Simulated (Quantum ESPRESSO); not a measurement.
**MnS2 (Hauerite): parallel and opposed starts**

A self-consistent run ends on one state, which hangs on the start. Several orders of MnS2 (Hauerite) are started in Quantum ESPRESSO and their energies compared.

Main program and level: Quantum ESPRESSO 7.5; LDA; plane waves with GBRV 1.5 LDA potentials, no spin-orbit coupling.

## 1. The structure

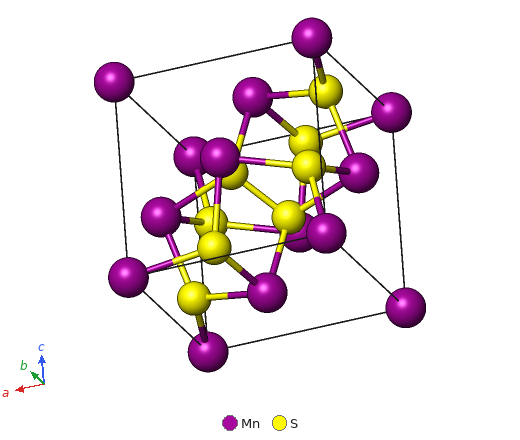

Start, viewed from a free direction; manganese purple, sulfur yellow. Bonds to atoms that aren't drawn are left out. Some periodic images of atoms are drawn too.

Structure file:

```cif
data_structure
_symmetry_space_group_name_H-M 'P 1'
_symmetry_Int_Tables_number 1
_cell_length_a 6.0970
_cell_length_b 6.0970
_cell_length_c 6.0970
_cell_angle_alpha 90.000
_cell_angle_beta 90.000
_cell_angle_gamma 90.000
_cell_volume 226.65
loop_
_atom_site_label
_atom_site_type_symbol
_atom_site_fract_x
_atom_site_fract_y
_atom_site_fract_z
_atom_site_occupancy
Mn1 Mn 0.00000 0.00000 0.00000 1
Mn2 Mn 0.50000 0.00000 0.50000 1
Mn3 Mn 0.50000 0.50000 0.00000 1
Mn4 Mn 0.00000 0.50000 0.50000 1
S5 S 0.40120 0.40120 0.40120 1
S6 S 0.09880 0.59880 0.90120 1
S7 S 0.90120 0.09880 0.59880 1
S8 S 0.59880 0.90120 0.09880 1
S9 S 0.59880 0.59880 0.59880 1
S10 S 0.90120 0.40120 0.09880 1
S11 S 0.09880 0.90120 0.40120 1
S12 S 0.40120 0.09880 0.90120 1
```

The cell comes from the Crystallography Open Database.

## 2. Run 1, typed as ferro ++++

The signs are those of the starting moments on the seeded atoms, the atoms that are given a moment.

The input, pw.in:

```
&CONTROL
  calculation = 'scf'
  prefix = 'pwscf'
  outdir = './tmp'
  pseudo_dir = './pseudo'
  disk_io = 'nowf'
/
&SYSTEM
  ibrav = 0
  celldm(1) = 8
  nat = 12
  ntyp = 2
  ecutwfc = 40
  ecutrho = 280
  nbnd = 79
  occupations = 'smearing'
  smearing = 'fd'
  degauss = 0.00367493
  nspin = 2
  starting_magnetization(1) = 0.3
  starting_magnetization(2) = 0
/
&ELECTRONS
  conv_thr = 2.4d-08
  electron_maxstep = 150
  mixing_beta = 0.3
/
ATOMIC_SPECIES
Mn     54.9380 mn_lda_v1.5.uspp.F.UPF
S      32.0600 s_lda_v1.4.uspp.F.UPF
CELL_PARAMETERS alat
   1.4402075227304    0.0000000000000    0.0000000000000
   0.0000000000000    1.4402075227304    0.0000000000000
   0.0000000000000    0.0000000000000    1.4402075227304
ATOMIC_POSITIONS crystal
Mn      0.0000000000    0.0000000000    0.0000000000
Mn      0.5000000000    0.0000000000    0.5000000000
Mn      0.5000000000    0.5000000000    0.0000000000
Mn      0.0000000000    0.5000000000    0.5000000000
S       0.4012000000    0.4012000000    0.4012000000
S       0.0988000000    0.5988000000    0.9012000000
S       0.9012000000    0.0988000000    0.5988000000
S       0.5988000000    0.9012000000    0.0988000000
S       0.5988000000    0.5988000000    0.5988000000
S       0.9012000000    0.4012000000    0.0988000000
S       0.0988000000    0.9012000000    0.4012000000
S       0.4012000000    0.0988000000    0.9012000000
K_POINTS automatic
4 4 4 0 0 0
```

On the command line:

```bash
> OMP_NUM_THREADS=1 mpirun -n 4 pw.x -nk 4 -in pw.in > pw.out
```

Output:

```text
Program PWSCF v.7.5 starts

     Message from routine setup:
     using ibrav=0 with symmetry is DISCOURAGED, use correct ibrav instead

     K-points division:     npool     =       4
     Subspace diagonalization in iterative solution of the eigenvalue problem:

     G-vector sticks info
     --------------------
     sticks:   dense  smooth     PW     G-vecs:    dense   smooth      PW
     Sum        2965    1693    489               121265    52299    8217

     Using Slab Decomposition

     bravais-lattice index     =            0
     lattice parameter (alat)  =       8.0000  a.u.
     unit-cell volume          =    1529.4849 (a.u.)^3
     number of atoms/cell      =           12
     number of atomic types    =            2
     number of electrons       =       108.00
     number of Kohn-Sham states=           79
     kinetic-energy cutoff     =      40.0000  Ry
     charge density cutoff     =     280.0000  Ry
     scf convergence threshold =      2.4E-08
     mixing beta               =       0.3000
     number of iterations used =            8  plain     mixing
     Exchange-correlation=  SLA  PZ   NOGX NOGC
                           (   1   1   0   0   0   0   0)

     celldm(1)=   8.000000  celldm(2)=   0.000000  celldm(3)=   0.000000
     celldm(4)=   0.000000  celldm(5)=   0.000000  celldm(6)=   0.000000

     crystal axes: (cart. coord. in units of alat)
               a(1) = (   1.440208   0.000000   0.000000 )
               a(2) = (   0.000000   1.440208   0.000000 )
               a(3) = (   0.000000   0.000000   1.440208 )

     reciprocal axes: (cart. coord. in units 2 pi/alat)
               b(1) = (  0.694344  0.000000  0.000000 )
               b(2) = (  0.000000  0.694344  0.000000 )
               b(3) = (  0.000000  0.000000  0.694344 )

     PseudoPot. # 1 for Mn read from file:
     mn_lda_v1.5.uspp.F.UPF
     Pseudo is Ultrasoft + core correction, Zval = 15.0
     Generated by new atomic code, or converted to UPF format
     Using radial grid of  859 points,  6 beta functions with:
                l(1) =   0
                l(2) =   0
                l(3) =   1
                l(4) =   1
                l(5) =   2
                l(6) =   2
     Q(r) pseudized with  8 coefficients,  rinner =    0.950   0.950   0.950
                                                       0.950   0.950

     PseudoPot. # 2 for S  read from file:
     s_lda_v1.4.uspp.F.UPF
     Pseudo is Ultrasoft + core correction, Zval =  6.0
     Generated by new atomic code, or converted to UPF format
     Using radial grid of  907 points,  6 beta functions with:
                l(1) =   0
                l(2) =   0
                l(3) =   1
                l(4) =   1
                l(5) =   2
                l(6) =   2
     Q(r) pseudized with  8 coefficients,  rinner =    1.300   1.300   1.300
                                                       1.300   1.300

     atomic species   valence    mass     pseudopotential
     Mn               15.00    54.93800     Mn( 1.00)
     S                 6.00    32.06000     S ( 1.00)

     Starting magnetic structure
     atomic species   magnetization
     Mn              0.300
     S               0.000

     24 Sym. Ops., with inversion, found (18 have fractional translation)

   Cartesian axes

     site n.     atom                  positions (alat units)
         1        Mn     tau(   1) = (   0.0000000   0.0000000   0.0000000  )
         2        Mn     tau(   2) = (   0.7201038   0.0000000   0.7201038  )
         3        Mn     tau(   3) = (   0.7201038   0.7201038   0.0000000  )
         4        Mn     tau(   4) = (   0.0000000   0.7201038   0.7201038  )
         5        S      tau(   5) = (   0.5778113   0.5778113   0.5778113  )
         6        S      tau(   6) = (   0.1422925   0.8623963   1.2979150  )
         7        S      tau(   7) = (   1.2979150   0.1422925   0.8623963  )
         8        S      tau(   8) = (   0.8623963   1.2979150   0.1422925  )
         9        S      tau(   9) = (   0.8623963   0.8623963   0.8623963  )
        10        S      tau(  10) = (   1.2979150   0.5778113   0.1422925  )
        11        S      tau(  11) = (   0.1422925   1.2979150   0.5778113  )
        12        S      tau(  12) = (   0.5778113   0.1422925   1.2979150  )

     number of k points=    11  Fermi-Dirac smearing, width (Ry)=  0.0037
                       cart. coord. in units 2pi/alat
        k(    1) = (   0.0000000   0.0000000   0.0000000), wk =   0.0156250
        k(    2) = (   0.0000000   0.0000000   0.1735861), wk =   0.0937500
        k(    3) = (   0.0000000   0.0000000  -0.3471722), wk =   0.0468750
        k(    4) = (   0.0000000   0.1735861   0.1735861), wk =   0.1875000
        k(    5) = (   0.0000000   0.1735861  -0.3471722), wk =   0.0937500
        [... 6 further k-points ...]

     Dense  grid:   121265 G-vectors     FFT dimensions: (  64,  64,  64)

     Smooth grid:    52299 G-vectors     FFT dimensions: (  48,  48,  48)

     Check: negative core charge=   -0.000027
     Generating pointlists ...
     new r_m :   0.2524 (alat units)  2.0191 (a.u.) for type    1
     new r_m :   0.2033 (alat units)  1.6266 (a.u.) for type    2

     Initial potential from superposition of free atoms

     starting charge     105.9995, renormalised to     108.0000
     Starting wfcs are   84 randomized atomic wfcs

     Self-consistent Calculation

     iteration #  1     ecut=    40.00 Ry     beta= 0.30
     Davidson diagonalization with overlap
     ethr =  1.00E-02,  avg # of iterations =  4.9

     total energy              =   -1037.01475340 Ry
     estimated scf accuracy    <       1.86516414 Ry

     total magnetization       =    16.19 Bohr mag/cell
     absolute magnetization    =    16.95 Bohr mag/cell

     iteration #  2     ecut=    40.00 Ry     beta= 0.30
     Davidson diagonalization with overlap
     ethr =  1.73E-03,  avg # of iterations =  2.3

     total energy              =   -1037.44624081 Ry
     estimated scf accuracy    <       0.89757258 Ry

     total magnetization       =    15.94 Bohr mag/cell
     absolute magnetization    =    15.96 Bohr mag/cell

     iteration #  3     ecut=    40.00 Ry     beta= 0.30
     Davidson diagonalization with overlap
     ethr =  8.31E-04,  avg # of iterations =  1.2

     total energy              =   -1037.57763525 Ry
     estimated scf accuracy    <       0.06689683 Ry

     total magnetization       =    18.17 Bohr mag/cell
     absolute magnetization    =    18.17 Bohr mag/cell

     [... further iterations left out ...]

     iteration #  9     ecut=    40.00 Ry     beta= 0.30
     Davidson diagonalization with overlap
     ethr =  6.15E-09,  avg # of iterations =  2.5

     negative rho (up, down):  0.000E+00 1.316E-03

     total energy              =   -1037.58987006 Ry
     estimated scf accuracy    <       0.00000271 Ry

     total magnetization       =    18.45 Bohr mag/cell
     absolute magnetization    =    18.45 Bohr mag/cell

     iteration # 10     ecut=    40.00 Ry     beta= 0.30
     Davidson diagonalization with overlap
     ethr =  2.51E-09,  avg # of iterations =  3.2

     negative rho (up, down):  0.000E+00 1.325E-03

     total energy              =   -1037.58987076 Ry
     estimated scf accuracy    <       0.00000054 Ry

     total magnetization       =    18.46 Bohr mag/cell
     absolute magnetization    =    18.46 Bohr mag/cell

     iteration # 11     ecut=    40.00 Ry     beta= 0.30
     Davidson diagonalization with overlap
     ethr =  4.96E-10,  avg # of iterations =  4.0

     negative rho (up, down):  0.000E+00 1.324E-03

     total energy              =   -1037.58987126 Ry
     estimated scf accuracy    <       0.00000026 Ry

     total magnetization       =    18.47 Bohr mag/cell
     absolute magnetization    =    18.47 Bohr mag/cell

     iteration # 12     ecut=    40.00 Ry     beta= 0.30
     Davidson diagonalization with overlap
     ethr =  2.38E-10,  avg # of iterations =  3.3

     negative rho (up, down):  0.000E+00 1.323E-03

     Magnetic moment per site  (integrated on atomic sphere of radius R)
     atom   1 (R=0.252)  charge= 13.2075  magn=  4.0605
     atom   2 (R=0.252)  charge= 13.2075  magn=  4.0605
     atom   3 (R=0.252)  charge= 13.2075  magn=  4.0605
     atom   4 (R=0.252)  charge= 13.2075  magn=  4.0605
     atom   5 (R=0.203)  charge=  3.1341  magn=  0.0570
     atom   6 (R=0.203)  charge=  3.1341  magn=  0.0570
     atom   7 (R=0.203)  charge=  3.1341  magn=  0.0570
     atom   8 (R=0.203)  charge=  3.1341  magn=  0.0570
     atom   9 (R=0.203)  charge=  3.1341  magn=  0.0570
     atom  10 (R=0.203)  charge=  3.1341  magn=  0.0570
     atom  11 (R=0.203)  charge=  3.1341  magn=  0.0570
     atom  12 (R=0.203)  charge=  3.1341  magn=  0.0570

     End of self-consistent calculation

     [... lines left out ...]
     the Fermi energy is     8.5756 ev

!    total energy              =   -1037.58987131 Ry
     estimated scf accuracy    <       0.00000002 Ry
     smearing contrib. (-TS)   =      -0.00745206 Ry
     internal energy E=F+TS    =   -1037.58241925 Ry

     The total energy is F=E-TS. E is the sum of the following terms:
     one-electron contribution =    -594.05278096 Ry
     hartree contribution      =     335.50709566 Ry
     xc contribution           =    -172.45955095 Ry
     ewald contribution        =    -606.57718300 Ry

     total magnetization       =    18.47 Bohr mag/cell
     absolute magnetization    =    18.47 Bohr mag/cell

     convergence has been achieved in  12 iterations

=------------------------------------------------------------------------------=
   JOB DONE.
=------------------------------------------------------------------------------=
```

The job ended after 1.8 min (4 MPI ranks of Arm Neoverse V1, shared host; peak memory 1.1 GiB; 7.2 min of CPU time).

Spin moment in the atom's sphere by atom:

```csv
atom,spin moment in the atom's sphere (μB)
Mn1,4.06
Mn2,4.06
Mn3,4.06
Mn4,4.06
S5,0.06
S6,0.06
S7,0.06
S8,0.06
S9,0.06
S10,0.06
S11,0.06
S12,0.06
```

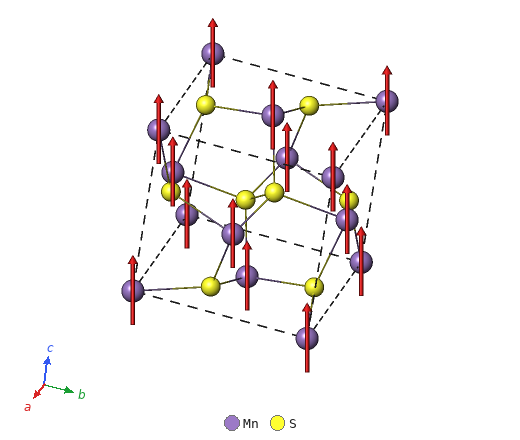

Spin moment in the atom's sphere as arrows, the longest 4.06 μB. Up and down stand for the sign. Arrows give size and sign along the axis of quantisation, drawn up and down the page. Bonds to atoms that aren't drawn are left out. Some periodic images of atoms are drawn too.

Numbers from this step:

```yaml
smearing_term_ts: 0.1014 eV
magnetization: 18.47 μB
absolute_magnetization: 18.47 μB
final_state: ferromagnetic
```

(Part 1 of 3 ends here.)

[Logs and program files are shortened in this print: banners, set-up blocks, solver, clock and traceback lines can be left out without a mark of their own.]

[Logs are printed without paths, hosts, clocks, repeated set-up lines and the standing remarks that a program may print on its own settings, such as how far it seeks lower states.]

[Hosts, paths, dates, database ids (printed as entryN), source tags and the programs' standing remarks are cut or masked in the printed files.]

[Where a cell is said to come from a database of computed structures, the database is the Materials Project.]
